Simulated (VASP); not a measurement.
# The defect H_Cl in a supercell of LiCl (Fm-3m), part 6 of 9

Aim: the formation energy and local structure of the defect H_Cl in LiCl (Fm-3m). The start is a computed cell from the Materials Project.

VASP 6.6.1, plane waves and PAW; the level of theory is named at each step.

So far. Step 7 (Reference Li): The run ended after 5 ionic steps, 0.002 eV below its first step, once forces and stress met EDIFFG = -0.02. Step 7 (Reference Li): Energy at zero smearing: -1.96127 eV.

## Step 8: The defect cell, charge 0 (continued)

Level of this step: PBEsol; plane waves and PAW (Li, Cl, H) (VASP).

Step by step:

```csv
step,energy less that of the first step (eV),largest force (eV/Å)
1,0.0000,0.2750
2,-0.0145,0.2515
3,-0.0504,0.1865
4,-0.0903,0.0922
5,-0.0943,0.1078
6,-0.1123,0.0669
7,-0.1162,0.0425
8,-0.1165,0.0342
9,-0.1187,0.0234
```

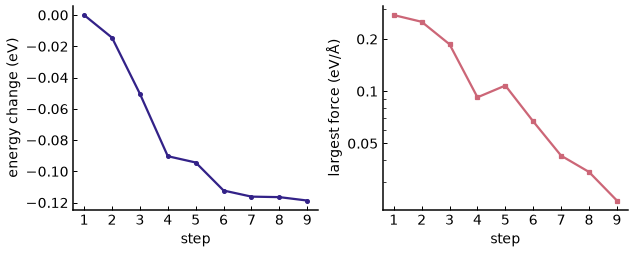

Energy and largest force along the relaxation.

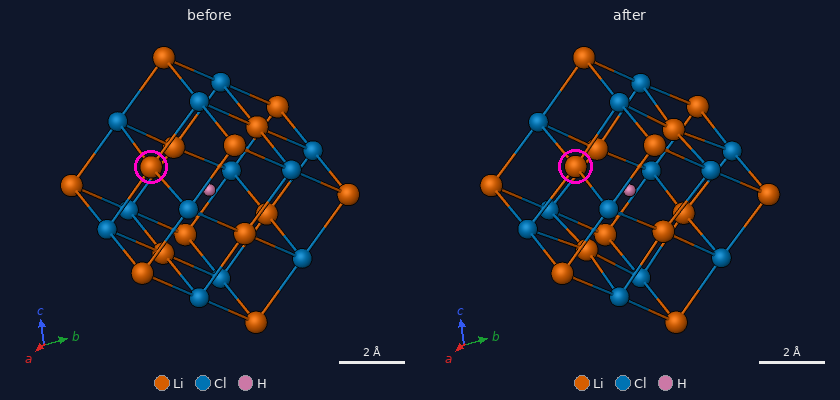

Before and after: the atoms that start within 5 Å of the centre. Li24, which moves most, is ringed if it is among them.

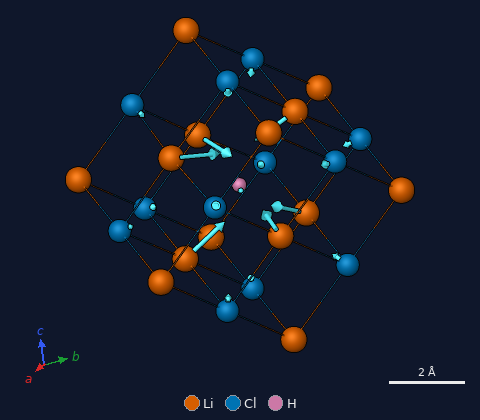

Displacements in the relaxation near the centre, exaggerated; the longest in the cell stands for 0.17 Å.

The atoms that moved most (Å):

```csv
atom,dx,dy,dz,length
Li24,0.067,-0.153,-0.012,0.168
Li17,-0.010,0.157,0.034,0.161
Li15,0.034,-0.017,0.154,0.158
Li23,0.149,-0.042,-0.003,0.154
Li18,-0.137,0.032,-0.030,0.144
Li26,0.004,-0.006,-0.126,0.127
Cl43,-0.029,-0.001,-0.028,0.040
Cl41,-0.029,-0.026,0.000,0.039
```

This step gave:

| Item | Value |
| --- | --- |
| electronic cycles | 77 |
| electrons | 210 |
| free energy (TOTEN) | -203.8341 eV |
| Fermi energy | 1.636 eV |

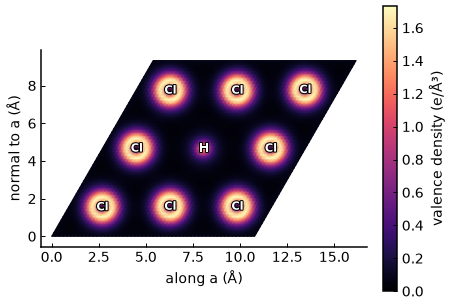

Valence density in the ac plane at fractional y = 0.500, through the centre, with atoms of Cl and H within 0.45 Å of it. It is the smooth field of the valence electrons, not physical close to the nuclei.

The run ended after 9 ionic steps, 0.119 eV below its first step, once the forces on the free atoms met EDIFFG = -0.03.

The 6 first neighbours (Li) lie 2.54 Å from the site in the perfect crystal and 2.39 Å on average after the relaxation (-5.8 %).

## Step 9: Relaxing the defect, charge -1, spin collinear

This step: PBEsol, spin-polarised, with small moments to start from; plane waves and PAW (Li, Cl, H) (VASP 6.6.1).

This cell carries charge -1, set by NELECT and balanced by a uniform background.

The input, INCAR:

```
SYSTEM = Li27HCl26
PREC = Normal
ENCUT = 300
EDIFF = 1E-05
NELM = 120
ISMEAR = 0
SIGMA = 0.05
LREAL = Auto
ALGO = Fast
GGA = PS
NELECT = 211
ISPIN = 2
MAGMOM = 0 0 0 0 0 0 0 0 0 0 0 0 0 0 0 0 0 0.6 0 0 0 0 0 0.6 0 0.6 0 0 0 0 0 0 0 0 0 0 0 0 0 0 0 0 0 0 0 0 0 0 0 0 0 0 0 0.6
LORBIT = 11
LWAVE = True
LCHARG = .FALSE.
KPAR = 4
IBRION = 2
NSW = 50
ISIF = 2
EDIFFG = -0.03
POTIM = 0.4
MAXMIX = 40
ISYM = 0
```

The input, POSCAR:

```
Li27HCl26
1.0
    0.0000000000      7.6181400852      7.6181400852
    7.6181400852      0.0000000000      7.6181400852
    7.6181400852      7.6181400852      0.0000000000
Li Cl H
27 26 1
Direct
    0.0000000000      0.0000000000      0.0000000000
    0.0000000000      0.0000000000      0.3333333300
    0.0000000000      0.0000000000      0.6666666700
    0.0000000000      0.3333333300      0.0000000000
    0.0000000000      0.3333333300      0.3333333300
    0.0000000000      0.3333333300      0.6666666700
    0.0000000000      0.6666666700      0.0000000000
    0.0000000000      0.6666666700      0.3333333300
    0.0000000000      0.6666666700      0.6666666700
    0.3333333300      0.0000000000      0.0000000000
    0.3333333300      0.0000000000      0.3333333300
    0.3333333300      0.0000000000      0.6666666700
    0.3333333300      0.3333333300      0.0000000000
    0.3333333300      0.3333333300      0.3333333300
    0.3316709800      0.3324744200      0.6710059100
    0.3333333300      0.6666666700      0.0000000000
    0.3308648300      0.6635221900      0.3359317900
    0.3372980600      0.6675017100      0.6653370500
    0.6666666700      0.0000000000      0.0000000000
    0.6666666700      0.0000000000      0.3333333300
    0.6666666700      0.0000000000      0.6666666700
    0.6666666700      0.3333333300      0.0000000000
    0.6676642600      0.3316405600      0.3334300400
    0.6622890700      0.3334071400      0.6666185100
    0.6666666700      0.6666666700      0.0000000000
    0.6617838700      0.6673906600      0.3358910200
    0.6666666700      0.6666666700      0.6666666700
    0.1666666700      0.1666666700      0.1666666700
    0.1666666700      0.1666666700      0.5000000000
    0.1666666700      0.1666666700      0.8333333300
    0.1666666700      0.5000000000      0.1666666700
    0.1666666700      0.5000000000      0.5000000000
    0.1666666700      0.5000000000      0.8333333300
    0.1666666700      0.8333333300      0.1666666700
    0.1666666700      0.8333333300      0.5000000000
    0.1666666700      0.8333333300      0.8333333300
    0.5000000000      0.1666666700      0.1666666700
    0.5000000000      0.1666666700      0.5000000000
    0.5000000000      0.1666666700      0.8333333300
    0.5000000000      0.5000000000      0.1666666700
    0.5000000000      0.5000000000      0.8333333300
    0.5000000000      0.8333333300      0.1666666700
    0.5000000000      0.8333333300      0.5000000000
    0.5000000000      0.8333333300      0.8333333300
    0.8333333300      0.1666666700      0.1666666700
    0.8333333300      0.1666666700      0.5000000000
    0.8333333300      0.1666666700      0.8333333300
    0.8333333300      0.5000000000      0.1666666700
    0.8333333300      0.5000000000      0.5000000000
    0.8333333300      0.5000000000      0.8333333300
    0.8333333300      0.8333333300      0.1666666700
    0.8333333300      0.8333333300      0.5000000000
    0.8333333300      0.8333333300      0.8333333300
    0.4940543700      0.5012391200      0.4995234000
```

The input, KPOINTS:

```
Automatic mesh
0
Gamma
2 2 2
0 0 0
```

PAW data sets: Li, Cl and H (PBE family, release 64).

The run is started by

```console
$ mpirun -np 4 vasp_std
```

The log of the run:

```text
[... set-up lines as in an earlier step ...]
 entering main loop
       N       E                     dE             d eps       ncg     rms          rms(c)
DAV:   1     0.102867323039E+04    0.10287E+04   -0.64918E+04  4416   0.859E+02
DAV:   2    -0.977979798681E+02   -0.11265E+04   -0.11020E+04  5496   0.198E+02
DAV:   3    -0.196152724877E+03   -0.98355E+02   -0.97980E+02  5112   0.688E+01
DAV:   4    -0.197918647231E+03   -0.17659E+01   -0.17595E+01  5216   0.107E+01
DAV:   5    -0.197958575511E+03   -0.39928E-01   -0.39893E-01  5104   0.159E+00BRMIX: very serious problems
 the old and the new charge density differ
 old charge density:   210.00000 new  210.99997
BRMIX: very serious problems
 the old and the new charge density differ
 old charge density:   210.00000 new  210.99997
BRMIX: very serious problems
 the old and the new charge density differ
 old charge density:   210.00000 new  210.99997
BRMIX: very serious problems
 the old and the new charge density differ
 old charge density:   210.00000 new  210.99997
    0.156E+01
RMM:   6    -0.196671357987E+03    0.12872E+01   -0.38715E+00  4289   0.331E+00    0.984E+00
RMM:   7    -0.196674808585E+03   -0.34506E-02   -0.18112E+00  4320   0.229E+00    0.613E+00
RMM:   8    -0.196782221234E+03   -0.10741E+00   -0.23784E-01  4338   0.793E-01    0.322E+00
RMM:   9    -0.196760692064E+03    0.21529E-01   -0.69694E-02  4322   0.507E-01    0.121E+00
RMM:  10    -0.196763321368E+03   -0.26293E-02   -0.19283E-02  4329   0.310E-01    0.674E-01
RMM:  11    -0.196763668513E+03   -0.34715E-03   -0.20136E-03  4408   0.109E-01    0.422E-01
RMM:  12    -0.196764382949E+03   -0.71444E-03   -0.31131E-03  4334   0.102E-01    0.186E-01
RMM:  13    -0.196764152360E+03    0.23059E-03   -0.58233E-04  4341   0.483E-02    0.161E-01
RMM:  14    -0.196764161963E+03   -0.96029E-05   -0.11307E-04  4013   0.226E-02    0.141E-01
RMM:  15    -0.196764224718E+03   -0.62755E-04   -0.16054E-04  4019   0.210E-02    0.803E-02
RMM:  16    -0.196764248407E+03   -0.23689E-04   -0.61084E-05  3327   0.137E-02    0.718E-02
RMM:  17    -0.196764260573E+03   -0.12165E-04   -0.15437E-05  2710   0.676E-03    0.594E-02
RMM:  18    -0.196764274668E+03   -0.14096E-04   -0.56374E-05  3309   0.106E-02    0.128E-02
RMM:  19    -0.196764274746E+03   -0.77465E-07   -0.68104E-06  2591   0.445E-03
   1 F= -.19676427E+03 E0= -.19675391E+03  d E =-.196764E+03  mag=     0.4620
 curvature:   0.00 expect dE= 0.000E+00 dE for cont linesearch  0.000E+00
 trial: gam= 0.00000 g(F)=  0.197E-01 g(S)=  0.000E+00 ort = 0.000E+00 (trialstep = 0.100E+01)
 search vector abs. value=  0.197E-01
 bond charge predicted
       N       E                     dE             d eps       ncg     rms          rms(c)
DAV:   1    -0.196783715568E+03   -0.19441E-01   -0.43126E-02  4944   0.423E-01    0.371E-01
RMM:   2    -0.196783657912E+03    0.57656E-04   -0.36722E-03  4288   0.133E-01    0.265E-01
RMM:   3    -0.196783776008E+03   -0.11810E-03   -0.10104E-03  4290   0.677E-02    0.133E-01
RMM:   4    -0.196783783881E+03   -0.78727E-05   -0.31110E-04  4236   0.342E-02    0.920E-02
RMM:   5    -0.196783800058E+03   -0.16177E-04   -0.76283E-05  3892   0.176E-02    0.419E-02
RMM:   6    -0.196783801299E+03   -0.12412E-05   -0.53493E-05  3758   0.126E-02
   2 F= -.19678380E+03 E0= -.19677421E+03  d E =-.195266E-01  mag=     0.5212
[...]
3 F= -.19683980E+03 E0= -.19683212E+03  d E =-.755213E-01  mag=     0.6385
[...]
4 F= -.19694022E+03 E0= -.19693651E+03  d E =-.175949E+00  mag=     0.7395
[...]
5 F= -.19704765E+03 E0= -.19704472E+03  d E =-.283375E+00  mag=     0.8393
[...]
6 F= -.19705175E+03 E0= -.19704968E+03  d E =-.287477E+00  mag=     0.8949
[...]
7 F= -.19707083E+03 E0= -.19706910E+03  d E =-.190786E-01  mag=     0.9035
[...]
8 F= -.19707160E+03 E0= -.19706988E+03  d E =-.198522E-01  mag=     0.9023
 curvature:  -4.53 expect dE=-0.521E-02 dE for cont linesearch -0.189E-04
 trial: gam= 0.16822 g(F)=  0.115E-02 g(S)=  0.000E+00 ort =-0.171E-03 (trialstep = 0.602E+01)
 search vector abs. value=  0.129E-02
 bond charge predicted
       N       E                     dE             d eps       ncg     rms          rms(c)
DAV:   1    -0.197070941976E+03    0.65752E-03   -0.12060E+00  4588   0.230E+00    0.662E-01
RMM:   2    -0.197076427935E+03   -0.54860E-02   -0.66507E-02  4297   0.634E-01    0.586E-01
RMM:   3    -0.197078036091E+03   -0.16082E-02   -0.11777E-02  4292   0.281E-01    0.362E-01
RMM:   4    -0.197076753094E+03    0.12830E-02   -0.19801E-03  4306   0.115E-01    0.288E-01
RMM:   5    -0.197076088698E+03    0.66440E-03   -0.26110E-03  4306   0.901E-02    0.173E-01
RMM:   6    -0.197076130068E+03   -0.41370E-04   -0.16030E-03  4306   0.781E-02    0.633E-02
RMM:   7    -0.197076184390E+03   -0.54323E-04   -0.26240E-04  4228   0.404E-02    0.859E-02
RMM:   8    -0.197076145092E+03    0.39299E-04   -0.42517E-05  3849   0.178E-02    0.105E-01
RMM:   9    -0.197076092807E+03    0.52285E-04   -0.13854E-04  4223   0.202E-02    0.665E-02
RMM:  10    -0.197076095150E+03   -0.23429E-05   -0.91898E-05  3894   0.190E-02
   9 F= -.19707610E+03 E0= -.19707437E+03  d E =-.449081E-02  mag=     0.9003
 trial-energy change:   -0.004491  1 .order   -0.004422   -0.006740   -0.002103
 step:   8.4416(harm=  8.7463)  dis= 0.01185  next Energy=  -197.076523 (dE=-0.492E-02)
 reached required accuracy - stopping structural energy minimisation
 writing wavefunctions
```

Run time: 26 min. Hardware: 4 MPI ranks of AMD EPYC 7R43, shared host; peak memory 3.4 GiB.

OUTCAR, selected parts (step 9):

```text
NELECT = 211

 ion  position               nearest neighbor table
   1  0.000  0.000  0.000-  30 2.54  34 2.54  36 2.54  45 2.54  47 2.54  51 2.54
   2  0.000  0.000  0.333-  34 2.54  45 2.54  35 2.54  46 2.54  52 2.54  28 2.54
   3  0.000  0.000  0.667-  36 2.54  47 2.54  29 2.54  46 2.54  35 2.54  53 2.54
   4  0.000  0.333  0.000-  30 2.54  45 2.54  33 2.54  48 2.54  50 2.54  28 2.54
   5  0.000  0.333  0.333-  28 2.54  46 2.54  48 2.54  49 2.54  31 2.54  29 2.54
   6  0.000  0.333  0.667-  29 2.54  30 2.54  47 2.54  50 2.54  49 2.54  32 2.54
   7  0.000  0.667  0.000-  36 2.54  51 2.54  31 2.54  48 2.54  33 2.54  53 2.54
   8  0.000  0.667  0.333-  31 2.54  34 2.54  51 2.54  52 2.54  32 2.54  49 2.54
   9  0.000  0.667  0.667-  53 2.54  35 2.54  33 2.54  32 2.54  52 2.54  50 2.54
  10  0.333  0.000  0.000-  30 2.54  34 2.54  39 2.54  42 2.54  44 2.54  28 2.54
  11  0.333  0.000  0.333-  28 2.54  35 2.54  42 2.54  43 2.54  29 2.54  37 2.54
  12  0.333  0.000  0.667-  29 2.54  30 2.54  36 2.54  44 2.54  43 2.54  38 2.54
  13  0.333  0.333  0.000-  28 2.54  33 2.54  39 2.54  41 2.54  31 2.54  37 2.54
  14  0.333  0.333  0.333-  29 2.54  31 2.54  37 2.54  32 2.54  38 2.54  40 2.54
  15  0.332  0.332  0.671-  33 2.51  39 2.52  30 2.52  32 2.56  38 2.57
  16  0.333  0.667  0.000-  31 2.54  34 2.54  36 2.54  44 2.54  41 2.54  40 2.54
  17  0.331  0.664  0.336-  32 2.50  40 2.54  34 2.54  35 2.54  42 2.58
  18  0.337  0.668  0.665-  43 2.50  41 2.52  36 2.54  35 2.56  33 2.58
  19  0.667  0.000  0.000-  47 2.54  51 2.54  42 2.54  37 2.54  39 2.54  53 2.54
  20  0.667  0.000  0.333-  37 2.54  45 2.54  51 2.54  52 2.54  43 2.54  38 2.54
  21  0.667  0.000  0.667-  53 2.54  46 2.54  39 2.54  38 2.54  52 2.54  44 2.54
  22  0.667  0.333  0.000-  37 2.54  45 2.54  47 2.54  50 2.54  41 2.54  40 2.54
  23  0.668  0.332  0.333-  45 2.53  46 2.53  38 2.53  48 2.54  40 2.55
  24  0.662  0.333  0.667-  39 2.51  41 2.54  46 2.54  49 2.57  47 2.57
  25  0.667  0.667  0.000-  53 2.54  48 2.54  42 2.54  40 2.54  50 2.54  44 2.54
[...]
53  0.833  0.833  0.833-   9 2.54  21 2.54  25 2.54  19 2.54   7 2.54   3 2.54
  54  0.494  0.501  0.500-

   k-points           NKPTS =      8   k-points in BZ     NKDIM =      8   number of bands    NBANDS=    134

 E-fermi :   6.7546

 spin component 1
 k-point     1 :       0.0000    0.0000    0.0000
  band No.  band energies     occupation
    ...
    102       0.4417      1.00000
    103       0.4425      1.00000
    104       0.4435      1.00000
    105       0.7094      1.00000
    106       6.7447      0.60963
    107       7.1521      0.00000
    108       7.1578      0.00000
    109       7.1643      0.00000
    110       7.2731      0.00000
    111       7.3379      0.00000
    ...

 k-point     2 :       0.5000    0.0000    0.0000
  band No.  band energies     occupation
    ...
    102       0.3505      1.00000
    103       0.3927      1.00000
    104       0.3945      1.00000
    105       0.8929      1.00000
    106       6.5586      1.00000
    107       7.0617      0.00000
    108       7.2062      0.00000
    109       7.2212      0.00000
    110       7.4796      0.00000
    111       7.5421      0.00000
    ...

  Total        4.4519337      4.4244240      4.4397419      0.0322013      0.0319191      0.0325307
  in kB        8.0664493      8.0166046      8.0443590      0.0583455      0.0578341      0.0589423
  external PRESSURE =       8.0424710 kB  Pullay stress =       0.0000000 kB

 POSITION                                       TOTAL-FORCE (eV/Angst)
 -----------------------------------------------------------------------------------
     15.23425      7.61814      7.61629         0.002557      0.004388     -0.000083
     10.14451      2.53013      7.61820        -0.006074     -0.008984     -0.003329
      5.09123     12.70785      7.61803         0.003020      0.004061     -0.003185
      2.52998      7.61809     10.14715        -0.008069     -0.000635     -0.010944
      5.09157     10.14644     10.14551        -0.000141     -0.005034     -0.005066
      7.61807     12.70442     10.13910         0.001356      0.009173      0.001029
      5.09226      7.61817     12.70696         0.004430     -0.000431      0.004018
      7.61853     10.14338     12.70309         0.000070     -0.002566      0.011040
     10.14778      5.09073      5.08938        -0.003822     -0.000930     -0.000946
      7.61770      2.52802     10.14032         0.002744     -0.007032     -0.005587
     10.14769      5.08801     10.14628        -0.001936      0.004818     -0.004559
      5.09288      7.61822      2.52794         0.002285     -0.001602     -0.009478
     10.14823     10.14782      5.08918        -0.003505     -0.004463     -0.000694
      5.08981      5.09092      5.08717         0.005123     -0.003352      0.001723
      7.61674      7.61155      5.38235         0.005334      0.006722     -0.015614
     12.70875     10.14576      7.61864         0.008067     -0.005608     -0.005173
      7.62007      5.40304      7.61873        -0.001335     -0.017940     -0.007278
      9.85507      7.61251      7.60973         0.011517      0.006450      0.009935
      7.61864      5.09049     12.70577        -0.000829      0.002397      0.002712
     10.14648      7.61785     12.70698        -0.007210      0.000328      0.002313
      5.09004     10.14663      5.08671         0.003682     -0.001324      0.003409
     10.14307     12.70575      7.61763        -0.000456      0.006697     -0.001675
      5.36651      7.61331      7.61333        -0.013862      0.005116      0.004208
      7.61997      9.85952      7.61656        -0.001269      0.006234     -0.005012
[...]
-----------------------------------------------------------------------------------
    total drift:                                0.003097      0.002776      0.030606

  FREE ENERGIE OF THE ION-ELECTRON SYSTEM (eV)
  ---------------------------------------------------
  free  energy   TOTEN  =      -197.0760951499 eV

  energy  without entropy=     -197.0726487003  energy(sigma->0) =     -197.07437193

 magnetization (x)
# of ion       s       p       d       tot
------------------------------------------
    1        0.000   0.000   0.000   0.000
    2        0.002   0.002   0.000   0.003
    3        0.002   0.002   0.000   0.003
    4        0.002   0.002   0.000   0.003
    5        0.001   0.001   0.000   0.001
    6        0.002   0.002   0.000   0.003
    7        0.002   0.002   0.000   0.003
    8        0.002   0.002   0.000   0.003
    9        0.001   0.001   0.000   0.001
   10        0.002   0.002   0.000   0.003
   11        0.001   0.001   0.000   0.001
   12        0.002   0.002   0.000   0.003
   13        0.001   0.001   0.000   0.001
   14        0.001   0.001   0.000   0.001
   15        0.010   0.014   0.000   0.024
   16        0.002   0.002   0.000   0.003
   17        0.010   0.014   0.000   0.024
   18        0.010   0.014   0.000   0.024
   19        0.002   0.002   0.000   0.003
   20        0.002   0.002   0.000   0.003
   21        0.001   0.001   0.000   0.001
   22        0.002   0.002   0.000   0.003
   23        0.010   0.014   0.000   0.024
[...]
--------------------------------------------------
tot          0.126   0.073   0.000   0.200

[... 5 parts as in an earlier step ...]

[... 13 further parts left out ...]
```

Step by step:

```csv
step,energy less that of the first step (eV),largest force (eV/Å)
1,0.0000,0.3154
2,-0.0195,0.3080
3,-0.0755,0.2908
4,-0.1759,0.2533
5,-0.2834,0.0907
6,-0.2875,0.0976
7,-0.3066,0.0408
8,-0.3073,0.0444
9,-0.3118,0.0194
```

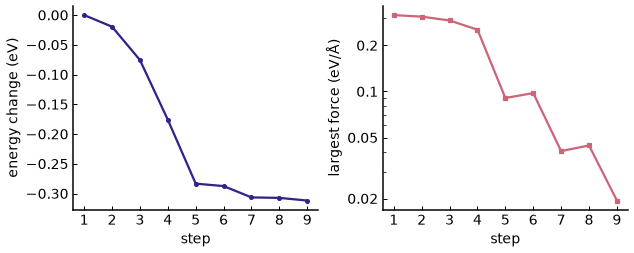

Energy and largest force along the relaxation.

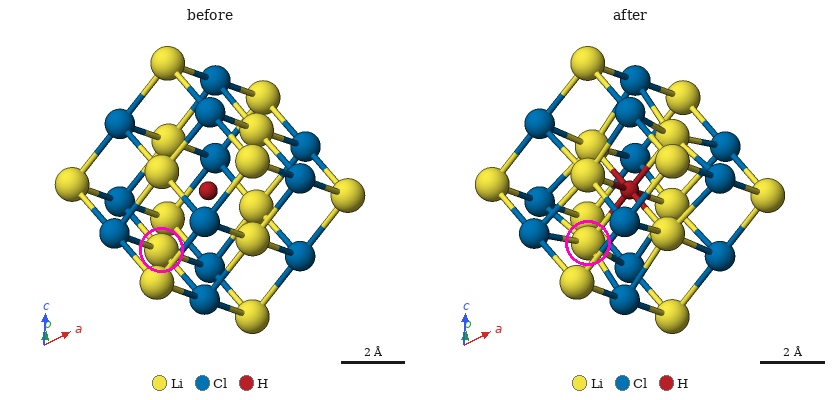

Before and after: the atoms that start within 5 Å of the centre. Li17, which moves most, is ringed if it is among them.

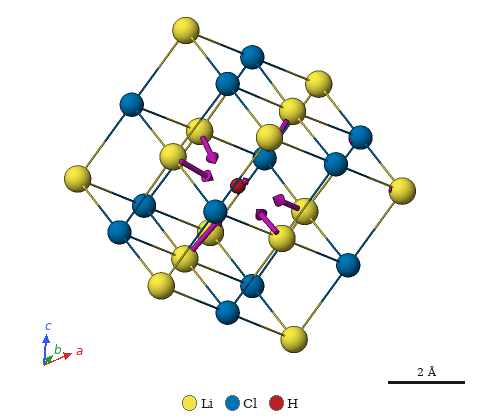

Displacements in the relaxation near the centre, exaggerated; the longest in the cell stands for 0.33 Å.

The atoms that moved most (Å):

```csv
atom,dx,dy,dz,length
Li17,0.006,0.323,0.043,0.326
Li15,-0.028,-0.027,0.323,0.325
Li18,-0.299,-0.026,-0.045,0.303
Li23,0.300,-0.013,0.000,0.300
Li26,-0.026,0.015,-0.272,0.274
Li24,0.002,-0.264,0.031,0.266
H54,0.009,0.040,0.034,0.053
Li5,0.013,-0.011,-0.012,0.021
```

This step gave:

```yaml
electronic_cycles: 80
electrons: 211
free_energy_toten: -197.0761 eV
energy_at_zero_smearing: -197.0744 eV
fermi_energy: 6.755 eV
moment_of_the_cell_from_the_last_line_of_the_log: 0.9 μB
```

(Part 6 of 9 ends here.)

[Lines on the potential files, build, host, timing and source positions are cut from VASP's logs without a mark.]

[Logs are printed without paths, hosts, clocks, repeated set-up lines and the standing remarks that a program may print on its own settings, such as how far it seeks lower states.]

[Hosts, paths, dates, database ids (printed as entryN), source tags and the programs' standing remarks are cut or masked in the printed files.]

[Runs that stopped without an error message from VASP are left out.]

[In band tables of VASP the shares of atoms and orbitals are scaled to a sum of 1 inside the atoms' spheres.]
